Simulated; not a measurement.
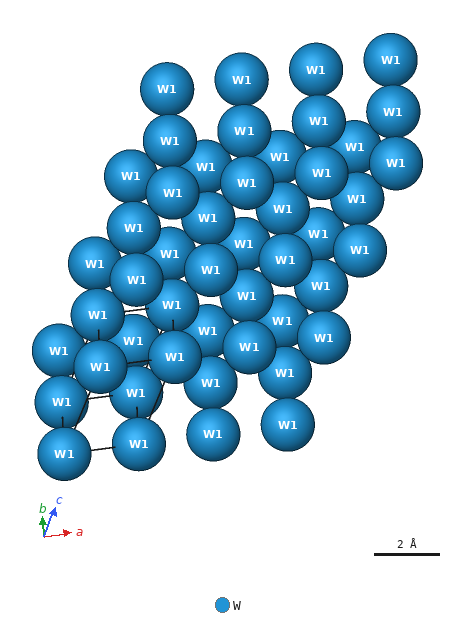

**Figure 1.** The structure (spheres-only view of the reduced cell, repeated 3 × 2 × 3, seen at an oblique angle; atoms are numbered from 1 in the order of the input). An atom can appear more than once, as a periodic image.

Single-point calculation of W

System: W (C2/m, 1 atom in the cell).
Method: DFT PBE, scalar-relativistic, plane waves, PAW, no spin polarisation.

The structure derives from an entry of the Crystallography Open Database. It belongs to a series of runs on one base structure; here: band edges of the strained film's bulk. Figures and captions count atoms from 1; the log counts them from 0 in places.

**Log**
```
Engine: dft, x86_64-unknown-linux-gnu
Pseudopotentials: kind: paw
Pseudopotential: W, paw, valence charge 14, recommended cutoff 420 eV (normal), W.paw
Functional definition: PBE
  parameter kappa = 0.804
  parameter beta = 0.06672455060314922
  exchange = pbe_x(kappa = kappa, mu = beta*pi^2/3)
  correlation = pbe_c(beta = beta)
Crystal: 1 atoms, lattice volume = 16.667 Å³
Basis set: ecut = 420 eV, 327 PW (Γ), exchange–correlation on 40×40×36 points (8 copies of the dense FFT grid, shifted against one another)
Bands: 11, of which v1, the nominal top of the filled ones, is band 7 counted from 1 (6 counted from 0)
Symmetry: 4 space group operations
Space group: C2/m (ITA 12), of the structure as read, at distance tolerance 2.6e-5 Å
k-points: 589 of 2160
Non-local potential: W, projectors of the file, l = 0: 3, l = 1: 2, l = 2: 2, l = 3: 1
PAW form: soft (Blöchl's): semilocal exchange-correlation on the pseudo side does not see the compensation charge
PAW one-centre angular grid: W, 590 points (default); XC on 64 Gauss nodes
Initial density: superposition of atomic densities (neutral atoms: chi_scale 0, normalization atom), corrected by the library's trained network
Initial wavefunctions: pseudopotential atomic-orbital guess
Functional: x = pbe(κ = 0.804, μ = 0.2195149727645171), c = pbe(β = 0.06672455060314922)
SCF iter   1: F=—  HF=-10384.407340 eV  |F-HF|=—  |Δ(HF+E_count)|=         —  Δρ=6.57e-3  dr2=3.36e-3  ethr=1.77e-3  ⟨swp⟩=5.0  Hψ=34592  notcnv=0
preconditioner: auto → none  [metal: Δε(μ)=0.003 eV  Ē_g=8.447 eV  σ=0.100 eV  W_gap=0.02  n_scr=4 (ndim 8)  ℏωp=22.3 eV  f_vac=0.000  D(μ)=0.81/eV (n_scr^D=10)  sad-step TF]
SCF iter   2: F=—  HF=-10384.406316 eV  |F-HF|=—  |Δ(HF+E_count)|=   1.02e-3  Δρ=3.66e-3  dr2=1.10e-3  ethr=2.40e-5  ⟨swp⟩=1.0  Hψ=11208  notcnv=0
SCF iter   3: F=—  HF=-10384.406022 eV  |F-HF|=—  |Δ(HF+E_count)|=   2.94e-4  Δρ=3.56e-4  dr2=1.46e-5  ethr=7.87e-6  ⟨swp⟩=2.3  Hψ=9857  notcnv=0
SCF iter   4: F=—  HF=-10384.406017 eV  |F-HF|=—  |Δ(HF+E_count)|=   4.47e-6  Δρ=8.82e-5  dr2=5.69e-7  ethr=1.04e-7  ⟨swp⟩=2.4  Hψ=9943  notcnv=0
iter 5 did not close the SCF: its close was put off for the readings that it lacked (scf_convergence_deferred on its scf_iter line)
SCF iter   5: F=-10384.406017 eV  HF=-10384.406017 eV  |F-HF|=4.13e-9  |Δ(HF+E_count)|=   1.12e-7  Δρ=1.47e-5  dr2=1.83e-8  ethr=4.07e-9  ⟨swp⟩=2.4  Hψ=9198  notcnv=0
SCF iter   6: F=-10384.406017 eV  HF=-10384.406017 eV  |F-HF|=8.53e-10  |Δ(HF+E_count)|=  5.09e-11  Δρ=3.82e-6  dr2=1.20e-9  ethr=1.31e-10  ⟨swp⟩=2.1  Hψ=21501  notcnv=0
SCF 1 converged in 6 iterations: F = -10384.406017 eV  dr2 = 1.20e-9
  greatest PAW one-centre occupation: 1.000 electrons in one spin orbital (limit 2), on the W atom at site 0 (counted from 0), in its partial waves of l = 0
SCF converged after 6 iterations
Free energy (F): -10384.406017 eV
Harris-Foulkes:  -10384.406017 eV  (|F-HF|=8.53e-10)
Internal energy: -10384.401913 eV  (E = F + TS)
E sigma→0 (E₀):  -10384.403965 eV
Entropy (-TS):   -0.004104 eV (-4.104 meV/atom)
Fermi energy:    21.067396 eV
--- Per-component energies (eV) ---
  E_band       = -97.507257
  E_kinetic    = 448.619483
  E_local      = -639.496784  (includes V_loc(G=0)·N_el)
  E_nonlocal   = 0.733093
  E_hartree    = 227.732704
  E_xc         = -266.317915
  E_vxc        = -237.979355  (∫ρ·V_xc dr)
  E_paw        = -8562.407110  (= ΣΔE_a)
  E_vpaw       = -124.848268  (= ΣTr[D̂ρ^β])
  E_aug_tail   = -0.000055  (compensation charges beyond the density's cutoff)
  E_ewald      = -1593.265329
  E_smearing   = -0.004104  (= −TS)
  E_closure    = -0.000000  (closes the sum)
  Σ components = -10384.406017   (vs F -10384.406017, Δ=0.00e0)
--- Forces (eV/Å), atoms counted from 1 ---
  atom   1  W      0.00000000     0.00000000     0.00000000
  max |Σ_I F_I| component: 1.23e-32 eV/Å
--- Stress (GPa, compression-positive) ---
       -2.760201       2.312729       0.063617
        2.312729      -5.430711       0.036729
        0.063617       0.036730      -0.026680
  P = ⅓ Tr σ = -2.7392 GPa (-27.392 kbar)
--- Band table (eV; the first three rows and the last of 589) ---
  k-point 0: bands = ["-52.7239", "-16.4981", "-16.4901", "-16.1823", "12.0274", "19.2664", "20.0331", "21.8635", "22.4300", "24.5079", "33.7018"]
  k-point 1: bands = ["-52.7180", "-16.5071", "-16.4994", "-16.2411", "12.2331", "19.3757", "20.1286", "21.6760", "22.3891", "24.3153", "34.0885"]
  k-point 2: bands = ["-52.7013", "-16.5779", "-16.5030", "-16.3815", "12.8159", "19.6045", "20.3822", "21.2714", "22.3597", "23.8553", "34.9289"]
  k-point 588: bands = ["-52.5777", "-17.6390", "-16.7227", "-16.5546", "15.5616", "19.8128", "20.0683", "22.1660", "25.2259", "26.4640", "32.2710"]
```

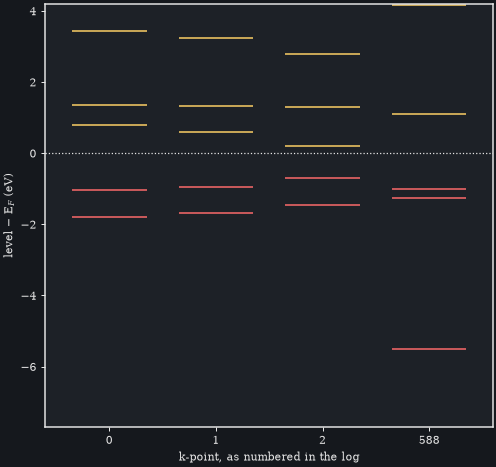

**Figure 2.** Kohn–Sham levels near the Fermi level (dotted) at the few k-points that the log prints; levels within 0.02 eV of each other stand side by side. The system is metallic on the full mesh.

The run was set up as follows.

**The input**
```yaml
crystal:
  lattice:
    - [2.9017983415, -0.003377224, -0.1843124708]
    - [-1.4538239325, 2.5180969164, 0.0]
    - [1.3054086141, 0.7536780147, 2.1718920712]
  atoms:
    - { symbol: W, position: [0.0, 0.0, 0.0] }
basis:
  ecutwfc: 420
kpoints:
  mp_grid: { grid: [12, 12, 15] }
hamiltonian:
  xc: pbe
scf:
  occupations: { method: gaussian, width: 0.1 }
output:
  forces: true
  stress: true
  eigenvalues: true
```

Launch command:
```bash
dft run input.yaml --threads 1 --pin off --max-ram 2560MiB --backend cpu --events-out ev --progress --plain --runs-dir out
```

**Key numbers**

| quantity | value |
| --- | --- |
| outcome | converged |
| space group (tolerance 0.01 Å) | C2/m (12) |
| electrons treated | 14 |
| free energy | −10384.4060 eV |
| Fermi energy | 21.067 eV |
| gap on the k-point mesh | none (metallic) |
| pressure | −2.74 GPa |
| largest force (length of the vector) | under 0.001 eV/Å |
| hardware | 1 thread of Intel Xeon @ 2.90GHz (Ice Lake), 192 GiB of memory available, shared host |
| wall time | 5.5 s |
| peak memory | 0.41 GiB |

**Remarks**

Spin–orbit coupling is left out, which matters for W.
